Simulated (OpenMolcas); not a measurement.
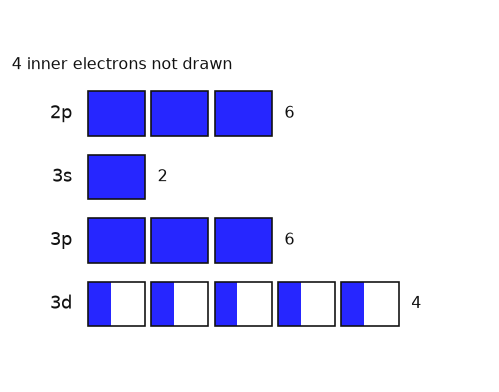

The outer shells of the leading configuration of the lowest level: a box for each of the 2l + 1 orbitals, shaded by the share of the shell that is filled, with the electron count at the right.

**Run report: Mn³⁺, multiconfigurational calculation (part 1 of 2)**

- system: Mn³⁺, among 6 point charges of −2.2 e at 1.66 Å, tetragonal octahedron (D4h), axial distortion 1.19, whose field is part of the energies.
- method: state-averaged CASSCF, active space 4 electrons in the shell 3d, basis ANO-RCC-VDZP, DKH2 scalar Hamiltonian, spin-orbit coupling by RASSI with atomic mean-field integrals (OpenMolcas)

**Results in brief**

```tsv
quantity	value
outcome	converged
energy of the lowest spin-free term	−1167.41018 hartree
energy of the lowest spin-orbit level	−1167.41036 hartree
largest spread among components of a term	0.0 cm⁻¹
hardware	1 thread of Arm Neoverse V1, 24 GiB of memory available, shared host
wall time	24 s
peak memory	0.35 GiB
```

**Notes**

Without dynamic correlation the splittings between terms come out too large, often by 20 to 50 %. Caveats: point charges lack covalency, field too small at true ligand charges; small active space favours high spin, ground spin may be wrong.

**Input**
```
&GATEWAY
Coord
1

Mn 0.0 0.0 0.0
Basis=ANO-RCC-VDZP
Group=XYZ
NoMove
AngMom=0.0 0.0 0.0
AMFI
XField
3 Angstrom 0
1.660000 0.000000 0.000000 -2.200000
0.000000 1.660000 0.000000 -2.200000
0.000000 0.000000 1.975400 -2.200000
&SEWARD
&RASSCF
FileOrb=start.orb
Symmetry=1
Spin=5
nActEl=4 0 0
Inactive=3 6
Ras2=5 0
CIRoot=5 5 1
SDav=5
CIMx=300
Iter=120 100
PrWF=0.3
OrbListing=Nothing
MaxOrb=0
SupSym
1
10 4 5 6 7 8 11 12 13 14 15
0
>>> COPY $Project.JobIph JOB001
&RASSCF
FileOrb=start.orb
Symmetry=1
Spin=3
nActEl=4 0 0
Inactive=3 6
Ras2=5 0
CIRoot=45 45 1
SDav=45
CIMx=300
Iter=120 100
PrWF=0.3
OrbListing=Nothing
MaxOrb=0
SupSym
1
10 4 5 6 7 8 11 12 13 14 15
0
>>> COPY $Project.JobIph JOB002
&RASSCF
FileOrb=start.orb
Symmetry=1
Spin=1
nActEl=4 0 0
Inactive=3 6
Ras2=5 0
CIRoot=50 50 1
SDav=50
CIMx=300
Iter=120 100
PrWF=0.3
OrbListing=Nothing
MaxOrb=0
SupSym
1
10 4 5 6 7 8 11 12 13 14 15
0
>>> COPY $Project.JobIph JOB003
&RASSI
NrOfJobIphs=3 5 45 50
1 2 3 4 5
1 2 3 4 5 6 7 8 9 10 11 12 13 14 15 16 17 18 19 20 21 22 23 24 25 26 27
28 29 30 31 32 33 34 35 36 37 38 39 40 41 42 43 44 45
1 2 3 4 5 6 7 8 9 10 11 12 13 14 15 16 17 18 19 20 21 22 23 24 25 26 27
28 29 30 31 32 33 34 35 36 37 38 39 40 41 42 43 44 45 46 47 48 49 50
IphNames
JOB001
JOB002
JOB003
EJob
SpinOrbit
DIPRint=1.0
SOCoupling=1000.0
Subsets=2
Property=9
'ANGMOM' 1 'ANGMOM' 2 'ANGMOM' 3 'MLTPL  1' 1 'MLTPL  1' 2 'MLTPL  1' 3
'AMFI' 1 'AMFI' 2 'AMFI' 3
SOProperty=3
'ANGMOM' 1 'ANGMOM' 2 'ANGMOM' 3
```

The file start.orb holds starting orbitals from an earlier step. A driver script formed the levels outside the program, from RASSI's spin-orbit matrix and the active-space energies, averaged over the components of each term or state.

Launched with:
```bash
OMP_NUM_THREADS=1 MOLCAS_MEM=1689 MOLCAS_PROJECT=a pymolcas a.inp > a.log  # once for each step of the input, in one work folder
```

**The program's output (extracts)**
```
--- SEWARD ---
Basis set label: MN.ANO-RCC...5S4P2D1F.

      Electronic valence basis set:
      ------------------
      Associated Effective Charge  25.000000 au
      Associated Actual Charge     25.000000 au
      Nuclear Model: Point charge

      Shell  nPrim  nBasis  Cartesian Spherical Contaminant
         s      21       5        X
         p      15       4        X
         d      10       2                 X
         f       6       1                 X
                  Relativistic Douglas-Kroll-Hess integrals:
                    - DKH order of Hamiltonian: 2
                    - DKH order of Properties : 0
                  Atomic mean-field integrals
--- RASSCF ---
Wave function specifications:
      -----------------------------

      Number of closed shell electrons          18
      Number of electrons in active shells       4
      Max number of holes in RAS1 space          0
      Max nr of electrons in RAS3 space          0
      Number of inactive orbitals                9
      Number of active orbitals                  5
      Number of secondary orbitals              20
      Spin quantum number                      2.0
      State symmetry                             1
Orbital specifications:
      -----------------------

      Symmetry species                           1   2
                                                ag  au
      Frozen orbitals                            0   0
      Inactive orbitals                          3   6
      Active orbitals                            5   0
      RAS1 orbitals                              0   0
      RAS2 orbitals                              5   0
      RAS3 orbitals                              0   0
      Secondary orbitals                         7  13
      Deleted orbitals                           0   0
      Number of basis functions                 15  19
      Number of CSFs                             5
      Number of root(s) required                 5
      Iter CI   SX   CI       RASSCF       Energy    max ROT     max BLB   max BLB  Level Ln srch  Step   QN
          iter iter root      energy       change     param      element    value   shift minimum  type update
 Nr of preliminary CI iterations:   1
      Total energies have been shifted. Add                -1000.00 au
        1   1    6    0  -167.20027935    0.00E+00  -2.11E-01*   5  11 2 -3.49E-01*  0.00   0.00    SX    NO
        2   1    7    0  -167.33766030   -1.37E-01*  9.78E-02    6  12 2  2.35E-01*  0.00   0.00    SX    NO
        3   1    6    0  -167.35278913   -1.51E-02* -6.88E-02    5  11 2 -1.17E-01*  0.00   0.00    SX    NO
        4   1    6    0  -167.36119946   -8.41E-03*  4.44E-02    6  12 2  8.44E-02*  0.00   0.00    SX    NO
        5   1    6    0  -167.36392912   -2.73E-03* -1.72E-02    4  10 2 -5.55E-02*  0.00   0.58    LS   YES
        6   1    5    0  -167.36684740   -2.92E-03* -2.22E-03    7  14 1  2.51E-03*  0.00   1.08    QN   YES
        7   1    4    0  -167.36686851   -2.11E-05* -6.04E-05    6  12 2  4.87E-04*  0.00   1.01    QN   YES
        8   1    3    0  -167.36686861   -1.02E-07* -5.74E-06    6  12 2  5.21E-05   0.00   1.12    QN   YES
        9   1    3    0  -167.36686861   -1.23E-09   1.35E-07    4  10 2 -7.87E-07   0.00   1.00    QN   YES
      Convergence after  9 iterations
       10   1    3    0  -167.36686861   -1.59E-12   1.35E-07    4  10 2 -1.16E-07   0.00   1.00    QN   YES
      Natural orbitals and occupation numbers for root  1
      sym 1:   1.000000   1.000000   0.000000   1.000000   1.000000
      Natural orbitals and occupation numbers for root  2
      sym 1:   0.000000   1.000000   1.000000   1.000000   1.000000
      Natural orbitals and occupation numbers for root  3
      sym 1:   1.000000   1.000000   0.000000   1.000000   1.000000
::    RASSCF root number  1 Total energy:  -1167.41017922
::    RASSCF root number  2 Total energy:  -1167.37004828
::    RASSCF root number  3 Total energy:  -1167.36502391
::    RASSCF root number  4 Total energy:  -1167.34454582
::    RASSCF root number  5 Total energy:  -1167.34454582
--- RASSCF ---
Wave function specifications:
      -----------------------------

      Number of closed shell electrons          18
      Number of electrons in active shells       4
      Max number of holes in RAS1 space          0
      Max nr of electrons in RAS3 space          0
      Number of inactive orbitals                9
      Number of active orbitals                  5
      Number of secondary orbitals              20
      Spin quantum number                      1.0
      State symmetry                             1
Orbital specifications:
      -----------------------

      Symmetry species                           1   2
                                                ag  au
      Frozen orbitals                            0   0
      Inactive orbitals                          3   6
      Active orbitals                            5   0
      RAS1 orbitals                              0   0
      RAS2 orbitals                              5   0
      RAS3 orbitals                              0   0
      Secondary orbitals                         7  13
      Deleted orbitals                           0   0
      Number of basis functions                 15  19
      Number of CSFs                            45
      Number of root(s) required                45
      Iter CI   SX   CI       RASSCF       Energy    max ROT     max BLB   max BLB  Level Ln srch  Step   QN
          iter iter root      energy       change     param      element    value   shift minimum  type update
 Nr of preliminary CI iterations:   1
      Total energies have been shifted. Add                -1000.00 au
        1   1    4    0  -167.20420823    0.00E+00   2.23E-02    5  12 1 -1.76E-02*  0.00   0.00    SX    NO
        2   1    6    0  -167.20514291   -9.35E-04*  1.15E-02    4  12 2 -2.47E-02*  0.00   0.00    SX    NO
        3   1    6    0  -167.20535999   -2.17E-04*  8.68E-03    6  10 2  1.45E-02*  0.00   0.00    SX    NO
        4   1    5    0  -167.20545800   -9.80E-05* -6.04E-03    4  12 2 -1.05E-02*  0.00   0.00    SX    NO
        5   1    5    0  -167.20550823   -5.02E-05*  2.46E-03    5  11 2  7.36E-03*  0.00   0.59    LS   YES
        6   1    4    0  -167.20555644   -4.82E-05*  2.12E-05    5  11 2  8.17E-05   0.00   1.01    QN   YES
        7   1    3    0  -167.20555644   -4.86E-09  -2.04E-07    3   9 1  1.16E-06   0.00   1.00    QN   YES
      Convergence after  7 iterations
        8   1    3    0  -167.20555644   -1.59E-12  -2.04E-07    4   9 2  1.54E-07   0.00   1.00    QN   YES
      Natural orbitals and occupation numbers for root  1
      sym 1:   1.836641   1.018301   0.132084   0.978576   0.034397
      Natural orbitals and occupation numbers for root  2
      sym 1:   1.018301   1.836641   0.132084   0.978576   0.034397
      Natural orbitals and occupation numbers for root  3
      sym 1:   0.998740   1.338446   0.640470   0.998740   0.023605
::    RASSCF root number  1 Total energy:  -1167.31348149
::    RASSCF root number  2 Total energy:  -1167.31348149
::    RASSCF root number  3 Total energy:  -1167.30077298
::    RASSCF root number  4 Total energy:  -1167.29698932
::    RASSCF root number  5 Total energy:  -1167.28570820
::    RASSCF root number  6 Total energy:  -1167.28292474
::    RASSCF root number  7 Total energy:  -1167.28103891
::    RASSCF root number  8 Total energy:  -1167.28103891
::    RASSCF root number  9 Total energy:  -1167.27299600
::    RASSCF root number 10 Total energy:  -1167.27299600
::    RASSCF root number 11 Total energy:  -1167.26987017
::    RASSCF root number 12 Total energy:  -1167.26826392
::    RASSCF root number 13 Total energy:  -1167.25867262
::    RASSCF root number 14 Total energy:  -1167.25594374
::    RASSCF root number 15 Total energy:  -1167.25036031
::    RASSCF root number 16 Total energy:  -1167.25036031
::    RASSCF root number 17 Total energy:  -1167.24970260
::    RASSCF root number 18 Total energy:  -1167.24297938
::    RASSCF root number 19 Total energy:  -1167.24297938
::    RASSCF root number 20 Total energy:  -1167.24170611
::    RASSCF root number 21 Total energy:  -1167.23528944
::    RASSCF root number 22 Total energy:  -1167.23192280
::    RASSCF root number 23 Total energy:  -1167.23192280
::    RASSCF root number 24 Total energy:  -1167.22179418
::    RASSCF root number 25 Total energy:  -1167.21716313
::    RASSCF root number 26 Total energy:  -1167.21716313
::    RASSCF root number 27 Total energy:  -1167.21506326
::    RASSCF root number 28 Total energy:  -1167.20856973
::    RASSCF root number 29 Total energy:  -1167.20425808
::    RASSCF root number 30 Total energy:  -1167.19757040
--- RASSCF ---
Wave function specifications:
      -----------------------------

      Number of closed shell electrons          18
      Number of electrons in active shells       4
      Max number of holes in RAS1 space          0
      Max nr of electrons in RAS3 space          0
      Number of inactive orbitals                9
      Number of active orbitals                  5
      Number of secondary orbitals              20
      Spin quantum number                      0.0
      State symmetry                             1
Orbital specifications:
      -----------------------

      Symmetry species                           1   2
                                                ag  au
      Frozen orbitals                            0   0
      Inactive orbitals                          3   6
      Active orbitals                            5   0
      RAS1 orbitals                              0   0
      RAS2 orbitals                              5   0
      RAS3 orbitals                              0   0
      Secondary orbitals                         7  13
      Deleted orbitals                           0   0
      Number of basis functions                 15  19
      Number of CSFs                            50
      Number of root(s) required                50
      Iter CI   SX   CI       RASSCF       Energy    max ROT     max BLB   max BLB  Level Ln srch  Step   QN
          iter iter root      energy       change     param      element    value   shift minimum  type update
 Nr of preliminary CI iterations:   1
      Total energies have been shifted. Add                -1000.00 au
        1   1    4    0  -167.12557497    0.00E+00   8.83E-03    8  15 1 -8.38E-03*  0.00   0.00    SX    NO
        2   1    5    0  -167.12580989   -2.35E-04*  4.67E-03    4  12 2 -1.24E-02*  0.00   0.00    SX    NO
        3   1    5    0  -167.12586270   -5.28E-05* -3.53E-03    4  12 2  7.23E-03*  0.00   0.00    SX    NO
        4   1    5    0  -167.12588736   -2.47E-05*  2.47E-03    4  12 2 -5.30E-03*  0.00   0.00    SX    NO
        5   1    5    0  -167.12589988   -1.25E-05* -1.02E-03    4  12 2  3.72E-03*  0.00   0.59    LS   YES
        6   1    4    0  -167.12591225   -1.24E-05*  6.13E-06    1  12 2 -1.25E-05   0.00   1.01    QN   YES
        7   1    3    0  -167.12591225   -4.03E-10  -2.63E-07    4   9 2  1.31E-06   0.00   1.03    QN   YES
      Convergence after  7 iterations
        8   1    3    0  -167.12591225   -6.82E-13  -2.63E-07    4  12 2 -1.99E-07   0.00   1.03    QN   YES
      Natural orbitals and occupation numbers for root  1
      sym 1:   1.633753   0.452527   0.149758   1.633753   0.130209
      Natural orbitals and occupation numbers for root  2
      sym 1:   1.824333   1.026926   0.067028   0.964674   0.117040
      Natural orbitals and occupation numbers for root  3
      sym 1:   0.964674   1.026926   0.117040   1.824333   0.067028
::    RASSCF root number  1 Total energy:  -1167.26400222
::    RASSCF root number  2 Total energy:  -1167.26152793
::    RASSCF root number  3 Total energy:  -1167.26152793
::    RASSCF root number  4 Total energy:  -1167.25068303
::    RASSCF root number  5 Total energy:  -1167.24277800
::    RASSCF root number  6 Total energy:  -1167.23758522
::    RASSCF root number  7 Total energy:  -1167.23528159
::    RASSCF root number  8 Total energy:  -1167.23528159
::    RASSCF root number  9 Total energy:  -1167.22709140
::    RASSCF root number 10 Total energy:  -1167.22032792
::    RASSCF root number 11 Total energy:  -1167.21931778
::    RASSCF root number 12 Total energy:  -1167.21931778
::    RASSCF root number 13 Total energy:  -1167.21692471
::    RASSCF root number 14 Total energy:  -1167.20203486
::    RASSCF root number 15 Total energy:  -1167.19983052
::    RASSCF root number 16 Total energy:  -1167.19711323
::    RASSCF root number 17 Total energy:  -1167.19707288
::    RASSCF root number 18 Total energy:  -1167.19062101
::    RASSCF root number 19 Total energy:  -1167.19062101
::    RASSCF root number 20 Total energy:  -1167.16993037
::    RASSCF root number 21 Total energy:  -1167.16440681
::    RASSCF root number 22 Total energy:  -1167.16350682
::    RASSCF root number 23 Total energy:  -1167.16350682
::    RASSCF root number 24 Total energy:  -1167.16092518
::    RASSCF root number 25 Total energy:  -1167.15931606
::    RASSCF root number 26 Total energy:  -1167.15645794
::    RASSCF root number 27 Total energy:  -1167.15645794
::    RASSCF root number 28 Total energy:  -1167.14637809
::    RASSCF root number 29 Total energy:  -1167.13906716
::    RASSCF root number 30 Total energy:  -1167.13906716
```

(Continued in part 2.)
